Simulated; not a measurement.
# BeSiH (quartet): one geometry, many settings at angle Be2–Si1–H3 = 125.1°

Aim: run BeSiH (quartet) at one geometry under a spread of methods and options, and see what each costs and gives.

Method: the settings change from run to run; program: unnamed code, Gaussian basis.

11 further runs of the same task are left out: 8 that didn't finish, 3 set aside as unsound or not needed. Runs told in other sessions of the task aren't counted.

## (1) The geometry

The geometry derives from a PBE0/def2-TZVP stationary point (not a proven minimum). One angle is set to the value named; bond lengths are kept.

3 atoms, charge 0, spin multiplicity 4.

Atoms are counted from 1 here; the program's logs count them from 0.

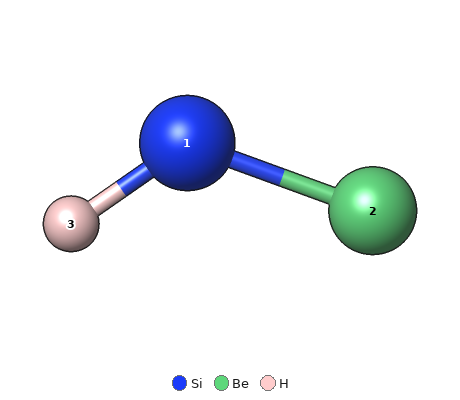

The geometry (silicon blue, beryllium green, hydrogen pink); atoms are numbered from 1 in the order of the file.

Coordinates:

```xyz
3

Si   -0.2448    0.0000    0.4014
Be    0.7136    0.0000   -1.4437
H     0.4416    0.0000    1.7229
```

## (2) CASCI(3,5)/6-31G

in.yaml

```yaml
crystal:
  periodic: [false, false, false]
  atoms:
    - {symbol: Si, position_ang: [-0.244837, 0.000000, 0.401424]}
    - {symbol: Be, position_ang: [0.713620, 0.000000, -1.443686]}
    - {symbol: H, position_ang: [0.441599, 0.000000, 1.722872]}
basis:
  gaussian: {orbitals: 6-31G, fitting: {mean_field: def2-universal-jkfit}}
magnetization: {spin_polarized: false, initial_magnetization: 3}
correlation: {active_space: {window: {electrons: 3, orbitals: 5}, fixed_orbitals: true}}
output: {forces: true}
```

Run with:

```
dft run in.yaml --threads 1 --pin off --events-out ev --progress --plain --max-ram 2393MiB
```

Log:

```text
Functional definition: HF
  name "HF"
  cite "Fock, Z. Phys. 61, 126 (1930) doi:10.1007/BF01340294"
  parent pbe
  exchange = exact_x
  correlation = 0
197 factors; integrals over basis functions are off by at most 8.3e-2 eV
mean field evaluation 1: about -8271.0684 eV, gradient 7.2e0 eV
mean field evaluation 2: about -8272.0608 eV, gradient 2.9e0 eV
mean field evaluation 4: about -8272.2695 eV, gradient 2.7e-1 eV
mean field -8272.27223554 eV, -304.0003975087 hartree, gradient 2.3e-6 eV, S^2 3.750000; 0 other end points of the search recorded, 0 dependent functions left out
reference -8272.27223554 eV, -304.0003975087 hartree; 11, 8 occupied and 13, 16 virtual orbitals, 197 factors
state -8272.28088934 eV, -304.0007155297 hartree
the calculation of the forces begins
mean field evaluation 8: about -8272.2722 eV, gradient 2.3e-6 eV
Total energy: -8272.28088934 eV, -304.0007155297 hartree
Atom 0 at    -0.244837     0.000000     0.401424 Å, force    -0.163065    -0.000000     0.544391 eV/Å
Atom 1 at     0.713620     0.000000    -1.443686 Å, force     0.257135     0.000000    -0.827366 eV/Å
Atom 2 at     0.441599     0.000000     1.722872 Å, force    -0.094070    -0.000000     0.282975 eV/Å
Dipole moment:     0.037527    -0.000000    -0.013256 e Å
```

It took 0.12 s on 1 thread of Arm Neoverse V2, shared host.

From the report: 6 determinants; active occupations 1.00, 1.00, 1.00, 0.00, 0.00.

## (3) MRCISD+Q(7,8)/6-31G

in.yaml

```yaml
crystal:
  periodic: [false, false, false]
  atoms:
    - {symbol: Si, position_ang: [-0.244837, 0.000000, 0.401424]}
    - {symbol: Be, position_ang: [0.713620, 0.000000, -1.443686]}
    - {symbol: H, position_ang: [0.441599, 0.000000, 1.722872]}
basis:
  gaussian: {orbitals: 6-31G}
magnetization: {spin_polarized: false, initial_magnetization: 3}
correlation: {method: fic_mrcisd_q, electrons: valence, active_space: {window: {electrons: 7, orbitals: 8}}}
scf: {lower_state_search: light}
```

Launched as before.

Log (excerpt; [...] marks lines left out):

```text
Functional definition: HF
  name "HF"
  cite "Fock, Z. Phys. 61, 126 (1930) doi:10.1007/BF01340294"
  parent pbe
[...]
297 factors; integrals over basis functions are off by at most 2.3e-4 eV
[...]
mean field -8272.27215996 eV, -304.0003947309 hartree, gradient 1.6e-6 eV, S^2 3.750000; 0 other end points of the search recorded, 0 dependent functions left out
reference -8272.27215996 eV, -304.0003947309 hartree; 11, 8 occupied and 13, 16 virtual orbitals, 297 factors
state -8273.26354851 eV, -304.0368275882 hartree
contracted CI cycle   1: correlation 0.00000000 eV, 0.0000000000 hartree, residual 5.10e0 eV
contracted CI cycle   2: correlation -0.65275385 eV, -0.0239882614 hartree, residual 1.35e0 eV
contracted CI cycle   3: correlation -0.69803211 eV, -0.0256522071 hartree, residual 4.58e-1 eV
contracted CI cycle   4: correlation -0.70367602 eV, -0.0258596166 hartree, residual 2.01e-1 eV
contracted CI cycle   5: correlation -0.70469000 eV, -0.0258968800 hartree, residual 8.02e-2 eV
contracted CI cycle   6: correlation -0.70484453 eV, -0.0259025586 hartree, residual 2.66e-2 eV
contracted CI cycle   7: correlation -0.70486203 eV, -0.0259032017 hartree, residual 8.87e-3 eV
contracted CI cycle   8: correlation -0.70486399 eV, -0.0259032738 hartree, residual 2.82e-3 eV
contracted CI cycle   9: correlation -0.70486417 eV, -0.0259032805 hartree, residual 9.73e-4 eV
state -8273.26354851 eV, -304.0368275882 hartree; corrected -8273.98846920 eV, -304.0634679321 hartree
Total energy: -8273.98846920 eV, -304.0634679321 hartree
```

Run time: 3 s. Hardware: 1 thread of Arm Neoverse V2, shared host.

From the report: 792 determinants; active occupations 1.98, 1.96, 1.00, 1.00, 0.99, 0.03, 0.02, 0.02.

## (4) CASSCF(9,8)/6-31G

in.yaml

```yaml
crystal:
  periodic: [false, false, false]
  atoms:
    - {symbol: Si, position_ang: [-0.244837, 0.000000, 0.401424]}
    - {symbol: Be, position_ang: [0.713620, 0.000000, -1.443686]}
    - {symbol: H, position_ang: [0.441599, 0.000000, 1.722872]}
basis:
  gaussian: {orbitals: 6-31G, point_charges: [{charge: 1.00, position_ang: [5.602, -0.421, 0.778]}]}
magnetization: {spin_polarized: false, initial_magnetization: 3}
hamiltonian: {pseudopotentials: {relativity: none}}
correlation: {active_space: {window: {electrons: 9, orbitals: 8}, states: [{multiplicity: 4, weights: [0.5, 0.5]}], root: 1}}
```

Same command.

Log:

```text
Functional definition: HF
  name "HF"
  cite "Fock, Z. Phys. 61, 126 (1930) doi:10.1007/BF01340294"
  parent pbe
  exchange = exact_x
  correlation = 0
502 factors; integrals over basis functions are off by at most 1.4e-7 eV
mean field evaluation 1: about -8271.0075 eV, gradient 7.2e0 eV
mean field evaluation 2: about -8271.0143 eV, gradient 7.2e0 eV
mean field evaluation 4: about -8272.2218 eV, gradient 9.7e-1 eV
mean field evaluation 8: about -8272.2460 eV, gradient 6.5e-3 eV
mean field -8272.24602567 eV, -303.9994343138 hartree, gradient 9.0e-6 eV, S^2 3.750000; 0 other end points of the search recorded, 0 dependent functions left out
reference -8272.24602567 eV, -303.9994343138 hartree; 11, 8 occupied and 13, 16 virtual orbitals, 502 factors
state -8272.87845823 eV, -304.0226757815 hartree
state -8270.72993622 eV, -303.9437190540 hartree
Total energy: -8270.72993622 eV, -303.9437190540 hartree
```

It took 4.5 s on 1 thread of Arm Neoverse V2, shared host.

From the report: 1,568 determinants; active occupations (of the averaged states) 2.00, 1.98, 1.96, 1.00, 1.00, 0.52, 0.51, 0.03.

## (5) CCSD/def2-SVP

in.yaml

```yaml
crystal:
  periodic: [false, false, false]
  atoms:
    - {symbol: Si, position_ang: [-0.244837, 0.000000, 0.401424]}
    - {symbol: Be, position_ang: [0.713620, 0.000000, -1.443686]}
    - {symbol: H, position_ang: [0.441599, 0.000000, 1.722872]}
basis:
  gaussian: {orbitals: def2-SVP, fitting: {mean_field: def2-universal-jkfit}}
magnetization: {spin_polarized: true, initial_magnetization: 3}
hamiltonian: {xc: {name: r2SCAN}}
correlation: {method: ccsd, electrons: outside_noble_gas}
```

The command is unchanged.

Log (excerpt; [...] marks lines left out):

```text
Functional definition: r2SCAN
  name "r2SCAN"
  cite "Furness, Kaplan, Ning, Perdew & Sun, J. Phys. Chem. Lett. 11, 8208 (2020) doi:10.1021/acs.jpclett.0c02405"
  cite "Furness, Kaplan, Ning, Perdew & Sun, J. Phys. Chem. Lett. 11, 9248 (2020) doi:10.1021/acs.jpclett.0c03077"
  parent r2scan
[...]
197 factors; integrals over basis functions are off by at most 3.7e-1 eV
[...]
mean field -8287.04169520 eV, -304.5431651401 hartree, gradient 6.1e-6 eV, S^2 3.762226; 0 other end points of the search recorded, 0 dependent functions left out
6 core orbitals not correlated: weight in the atoms' cores, before any rotation towards them, 1.000 or more for the frozen orbitals, at most 0.000 for the correlated occupied ones
reference -8270.19604030 eV, -303.9240987407 hartree; 5, 2 occupied and 21, 24 virtual orbitals, 197 factors
second order -2.20208736 eV of doubles, -0.09950953 eV of singles
cycle   1  -2.69103094 eV  change   -3.9e-1 eV  update   5.3e-2
[...]
cycle  12  -2.85130844 eV  change   -1.2e-6 eV  update   5.2e-6
Total energy: -8273.04734873 eV, -304.0288823931 hartree
```

Run time: 1.6 s. Hardware: 1 thread of Arm Neoverse V2, shared host.

From the report: ⟨S²⟩ of the determinant 3.762 (pure quartet: 3.75); correlation -2.8513 eV; T1 0.020; largest double amplitude 0.04. The orbitals are Kohn-Sham ones, so correlation energy and T1 don't compare with those on Hartree-Fock orbitals.

## (6) CCSDT(Q)/B on ROHF/def2-mTZVP

in.yaml

```yaml
crystal:
  periodic: [false, false, false]
  atoms:
    - {symbol: Si, position_ang: [-0.244837, 0.000000, 0.401424]}
    - {symbol: Be, position_ang: [0.713620, 0.000000, -1.443686]}
    - {symbol: H, position_ang: [0.441599, 0.000000, 1.722872]}
basis:
  gaussian: {orbitals: def2-mTZVP}
magnetization: {spin_polarized: false, initial_magnetization: 3}
correlation: {method: ccsdt_q_b, electrons: outside_noble_gas, diis_vectors: 1}
scf: {lower_state_search: light}
output: {forces: true}
```

Same command.

Log (excerpt; [...] marks lines left out):

```text
Functional definition: HF
  name "HF"
  cite "Fock, Z. Phys. 61, 126 (1930) doi:10.1007/BF01340294"
  parent pbe
[...]
618 factors; integrals over basis functions are off by at most 2.0e-7 eV
[...]
mean field -8273.21430589 eV, -304.0350179553 hartree, gradient 8.0e-6 eV, S^2 3.750000; 3 other end points of the search recorded, 0 dependent functions left out
determinant -8273.21430589 eV, -304.0350179553 hartree, with singles and doubles -8275.64548743 eV, -304.1243622290 hartree
determinant -8271.07094421 eV, -303.9562508663 hartree, with singles and doubles -8273.55312755 eV, -304.0474694216 hartree
determinant -8270.41328512 eV, -303.9320823406 hartree, with singles and doubles -8272.67823270 eV, -304.0153176291 hartree
determinant -8270.33372261 eV, -303.9291584722 hartree, with singles and doubles -8272.81897798 eV, -304.0204899227 hartree
6 core orbitals not correlated: weight in the atoms' cores, before any rotation towards them, 1.000 or more for the frozen orbitals, at most 0.000 for the correlated occupied ones
reference -8273.21430589 eV, -304.0350179553 hartree; 5, 2 occupied and 25, 28 virtual orbitals, 618 factors
second order -1.78312024 eV of doubles, -0.05079985 eV of singles
cycle   1  -2.21394642 eV  change   -3.8e-1 eV  update   6.6e-2
[...]
cycle  32  -2.53534133 eV  change   -3.3e-7 eV  update   8.6e-7
perturbative correction -0.00244814 eV, -0.0000899673 hartree
[...]
Total energy: -8275.75209535 eV, -304.1282799980 hartree
Atom 0 at    -0.244837     0.000000     0.401424 Å, force    -0.080682    -0.000000     0.468636 eV/Å
Atom 1 at     0.713620     0.000000    -1.443686 Å, force     0.199344    -0.000000    -0.745983 eV/Å
Atom 2 at     0.441599     0.000000     1.722872 Å, force    -0.118661     0.000000     0.277347 eV/Å
Dipole moment:     0.006947     0.000000     0.116646 e Å
```

Wall time 26 s (1 thread of Arm Neoverse V2, shared host); peak memory 0.43 GiB.

From the report: correlation -2.5378 eV; T1 0.035; largest double amplitude 0.04.

## (7) The runs in one table

Where basis and cores are those of an earlier FCI/6-31G run (-8273.9828 eV), and the records show the same count of frozen orbitals and kind of state, the miss against it is given; a blank cell means that this couldn't be shown.

```csv
level,correlated,functions,energy (eV),from FCI (meV),time
"CASCI(3,5)/6-31G",,24,-8272.2809,1701.9,0.12 s
"MRCISD+Q(7,8)/6-31G",valence,24,-8273.9885,,3 s
"CASSCF(9,8)/6-31G (excited root 1 of an average, beside a point charge)",,24,-8270.7299,,4.5 s
CCSD/def2-SVP (on r2SCAN orbitals),outside noble gas,32,-8273.0473,,1.6 s
CCSDT(Q)/B on ROHF/def2-mTZVP,outside noble gas,36,-8275.7521,,26 s
```

## (8) Outcome

| quantity | value |
| --- | --- |
| runs | 5 |
| quickest | CASCI(3,5)/6-31G, 0.12 s |
| slowest | CCSDT(Q)/B on ROHF/def2-mTZVP, 26 s |

**Reading.** Total energies in different bases, with other cores or another treatment of relativity can't be set against each other. CCSDT(Q)/B on ROHF/def2-mTZVP took 217 times as long as CASCI(3,5)/6-31G; the jobs differ in more than the method. Hartree-Fock, CASSCF and CASCI lack dynamic correlation by design.
